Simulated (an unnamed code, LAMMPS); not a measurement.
# Liquid CsBr at 1100 K (100 atoms): atom by atom

100 atoms (50 Cs, 50 Br) placed at random at 3.16 g/cm³, melted at 1800 K for 10 ps at fixed volume with the Lennard-Jones and Coulomb ion parameters for SPC/E (Joung and Cheatham, J. Phys. Chem. B 112, 9020 (2008)), full charges. Snapshot at the end of a hold of 20 ps at 1100 K and fixed volume.

Calculated values (unnamed code, Kohn-Sham DFT, PBE, PAW (set soft_2), plane waves; cutoff 420 eV, Γ point, fermi-dirac smearing of 0.05 eV; density 3.16 g/cm³) for the geometry as built.

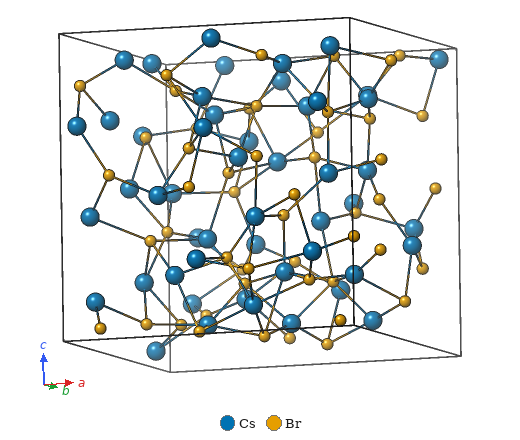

The structure (caesium blue, bromine orange). Bonds to atoms that aren't drawn are left out.

Cell vectors (Å):

```
17.749 0.000 0.000
0.000 17.749 0.000
0.000 0.000 17.749
```

Positions in Å, forces in eV/Å, q the Löwdin charge in e:

```csv
atom,x,y,z,q,fx,fy,fz
Cs1,14.970,7.763,3.862,0.80,0.678,1.088,0.054
Cs2,0.167,13.254,13.158,0.80,-0.211,0.270,0.098
Cs3,11.552,14.790,3.844,0.81,0.453,0.203,-0.526
Cs4,11.671,16.844,9.041,0.81,-0.899,0.241,0.448
Cs5,8.438,0.759,11.971,0.78,0.922,-0.819,0.093
Cs6,5.710,15.810,12.825,0.80,0.024,-0.445,-0.436
Cs7,7.122,4.278,14.185,0.80,0.364,-0.261,0.415
Cs8,1.788,16.681,3.743,0.78,-0.486,0.328,-0.136
Cs9,1.096,8.393,9.582,0.79,0.611,0.630,-0.209
Cs10,10.648,3.177,6.963,0.77,0.488,-0.282,0.600
Cs11,11.368,6.134,16.054,0.78,-0.072,-0.118,-1.030
Cs12,8.526,6.302,10.814,0.81,0.359,-0.192,-0.304
Cs13,5.404,3.951,3.927,0.81,-0.541,-0.047,-0.121
Cs14,0.776,3.312,2.560,0.78,-0.010,0.312,0.394
Cs15,2.463,8.692,16.767,0.80,0.330,0.076,-0.309
Cs16,14.868,2.325,13.306,0.82,-0.604,0.581,-0.129
Cs17,2.081,7.913,4.074,0.76,-0.585,0.813,-0.251
Cs18,10.137,4.061,1.983,0.76,0.460,-0.117,-0.368
Cs19,6.234,15.270,6.798,0.79,0.328,-0.406,0.302
Cs20,1.109,12.376,0.627,0.82,0.159,0.265,0.149
Cs21,13.311,14.952,14.996,0.80,-0.559,0.012,-0.364
Cs22,8.861,1.129,17.144,0.80,-0.267,-0.555,0.448
Cs23,14.153,5.909,9.559,0.80,-0.303,0.185,-0.071
Cs24,14.682,5.056,16.794,0.79,0.026,0.567,-0.551
Cs25,14.280,12.073,10.333,0.79,0.974,0.052,-1.312
Cs26,16.702,17.663,17.162,0.79,0.045,-0.240,-0.040
Cs27,6.299,6.935,1.316,0.78,-0.150,0.453,-0.130
Cs28,6.043,9.227,13.680,0.79,-0.124,0.132,-0.227
Cs29,10.297,9.927,1.496,0.81,0.169,1.372,0.490
Cs30,15.466,9.152,14.108,0.78,0.792,-0.397,-0.197
Cs31,0.935,5.749,13.261,0.80,0.274,0.015,-0.530
Cs32,6.583,12.556,3.352,0.80,-0.085,-0.027,-0.184
Cs33,8.145,14.686,16.078,0.80,0.707,0.320,-0.099
Cs34,2.072,17.034,7.579,0.80,-0.618,-0.592,0.365
Cs35,11.637,11.399,7.474,0.81,-0.594,-1.265,-0.542
Cs36,5.793,8.431,6.451,0.81,-0.161,0.102,0.525
Cs37,8.641,12.490,11.161,0.79,-0.664,0.293,-0.090
Cs38,14.450,2.253,4.672,0.79,-0.294,0.280,-0.388
Cs39,8.007,0.466,4.378,0.79,-0.625,-0.311,0.140
Cs40,10.818,7.499,4.205,0.78,-0.605,0.340,0.375
Cs41,2.171,12.579,9.679,0.80,1.022,-0.566,0.314
Cs42,17.224,11.330,5.769,0.79,0.040,0.190,0.042
Cs43,2.369,4.342,16.535,0.79,0.823,-0.088,0.344
Cs44,4.231,15.992,17.297,0.80,-0.044,0.259,0.052
Cs45,11.383,10.149,13.998,0.81,0.227,-0.048,1.263
Cs46,14.327,12.496,1.717,0.79,0.712,-0.254,0.563
Cs47,0.424,3.584,7.511,0.77,-0.112,0.373,-0.184
Cs48,0.724,0.790,12.458,0.80,0.398,-0.328,-0.086
Cs49,15.536,16.256,7.329,0.78,-0.003,-0.081,0.114
Cs50,4.987,2.483,8.411,0.79,0.885,0.285,-0.635
Br51,2.877,6.046,1.448,-0.69,0.239,-0.169,0.331
Br52,4.767,6.302,14.837,-0.70,-0.606,0.258,0.177
Br53,1.983,0.784,0.720,-0.70,0.405,-0.209,-0.086
Br54,3.490,14.351,2.749,-0.72,0.634,-0.845,-0.556
Br55,15.565,14.215,17.103,-0.72,0.965,0.186,-0.045
Br56,1.515,10.074,12.693,-0.72,0.012,0.010,0.131
Br57,7.020,12.415,14.314,-0.72,-0.395,-0.419,-0.335
Br58,17.470,5.712,10.160,-0.71,-0.368,-0.991,0.116
Br59,14.481,12.064,13.304,-0.70,0.047,0.644,1.247
Br60,15.869,17.070,13.893,-0.71,-0.185,-0.495,-0.117
Br61,2.620,10.432,7.213,-0.72,0.227,-0.130,-0.423
Br62,7.709,0.225,8.522,-0.70,0.142,-0.110,-0.285
Br63,13.749,8.243,16.580,-0.71,-0.308,0.606,0.716
Br64,15.879,2.839,0.675,-0.71,0.096,-0.727,0.846
Br65,10.115,15.272,13.058,-0.72,-0.097,0.083,0.031
Br66,12.655,10.537,3.856,-0.70,-0.078,-0.021,0.607
Br67,16.631,14.629,4.796,-0.72,0.124,-0.207,-0.523
Br68,17.687,6.985,15.988,-0.69,-0.591,-0.115,0.370
Br69,6.951,3.729,0.583,-0.70,-0.171,-0.228,0.042
Br70,17.468,0.972,5.254,-0.70,0.089,0.193,0.327
Br71,5.367,14.221,9.770,-0.71,-0.159,-0.133,0.190
Br72,3.213,5.989,6.223,-0.70,0.782,-0.861,0.653
Br73,6.902,9.085,10.276,-0.73,-0.177,0.235,-0.234
Br74,6.695,3.082,11.102,-0.71,-0.515,1.128,-0.067
Br75,2.278,1.783,9.643,-0.71,-0.638,-0.106,0.588
Br76,13.049,5.489,3.443,-0.70,-0.171,-1.590,-0.450
Br77,6.393,0.370,15.064,-0.71,-0.064,0.125,0.105
Br78,17.063,10.429,2.463,-0.70,-0.048,-0.349,0.064
Br79,15.961,9.403,8.307,-0.71,-0.482,0.068,0.053
Br80,9.070,14.018,5.534,-0.71,-0.398,-0.318,0.328
Br81,7.785,9.094,3.836,-0.71,-0.235,0.215,-0.071
Br82,11.124,6.613,7.363,-0.72,0.060,0.015,0.520
Br83,3.572,9.909,1.765,-0.72,0.512,0.515,0.134
Br84,10.989,1.020,3.726,-0.71,0.834,-0.071,-0.096
Br85,11.469,12.645,0.514,-0.72,-0.603,0.971,-0.736
Br86,11.464,11.011,11.121,-0.71,-0.276,-0.277,-1.121
Br87,0.192,2.864,15.015,-0.69,-0.896,-0.447,-0.587
Br88,9.151,7.761,13.880,-0.70,-0.280,-0.440,0.020
Br89,2.542,15.791,13.738,-0.72,-0.175,-0.100,0.263
Br90,8.062,15.712,1.347,-0.72,-0.196,0.263,0.634
Br91,4.534,17.684,5.692,-0.70,0.106,0.924,-0.639
Br92,14.047,6.271,13.127,-0.71,-0.077,-0.448,-0.143
Br93,9.597,7.291,0.532,-0.70,-0.884,-1.448,0.019
Br94,12.788,14.080,8.167,-0.71,0.627,0.475,-0.339
Br95,8.539,4.139,4.814,-0.69,-0.674,0.272,-0.021
Br96,17.541,14.474,9.357,-0.71,-0.550,0.524,0.173
Br97,11.308,2.848,16.220,-0.72,0.581,0.040,-0.220
Br98,13.782,1.207,7.886,-0.71,0.347,0.709,-0.285
Br99,17.318,5.762,4.963,-0.71,-0.088,-0.384,0.036
Br100,11.203,2.055,10.314,-0.73,-0.100,0.581,0.520
```

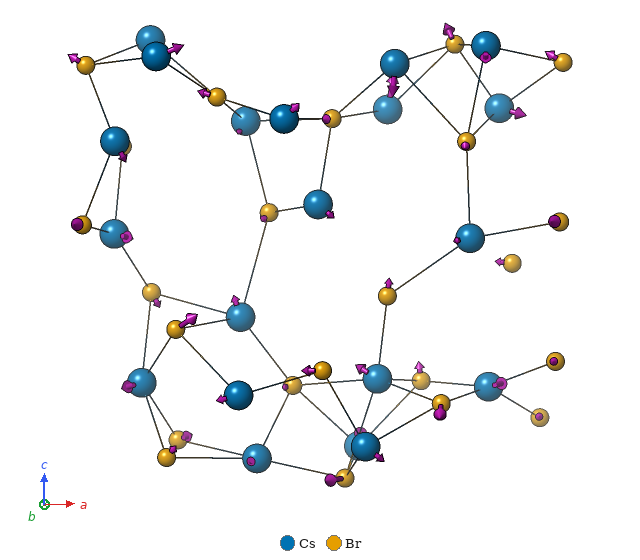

The forces as arrows, the longest 1.70 eV/Å. Drawn is a slice 7 Å thick, seen along the normal of the ac plane. Bonds to atoms that aren't drawn are left out.

The force components of 0.47 eV/Å r.m.s. hold both thermal displacement and the mismatch between the potential that made the cell and DFT. The network of bonds at the start is that of the classical potential that made the cell, and needn't be the one that DFT or experiment would give. Only the Γ point is sampled, in a cell whose shortest periodic width is 18 Å. The Löwdin charges lack the electrons that the projection spills, 0.043 e an atom on average.

The r.m.s. force component is 0.474 eV/Å; the longest force, 1.70 eV/Å, acts on Br93.

Run time: 59 s on 8 threads of Arm Neoverse V2, shared host (unnamed code, SCF and DOS, PBE, CsBr, 100 atoms, k-mesh 1×1×1, cutoff 420 eV).

[Logs are printed without paths, hosts, clocks, repeated set-up lines and the standing remarks that a program may print on its own settings, such as how far it seeks lower states.]

[Hosts, paths, dates, database ids (printed as entryN), source tags and the programs' standing remarks are cut or masked in the printed files.]
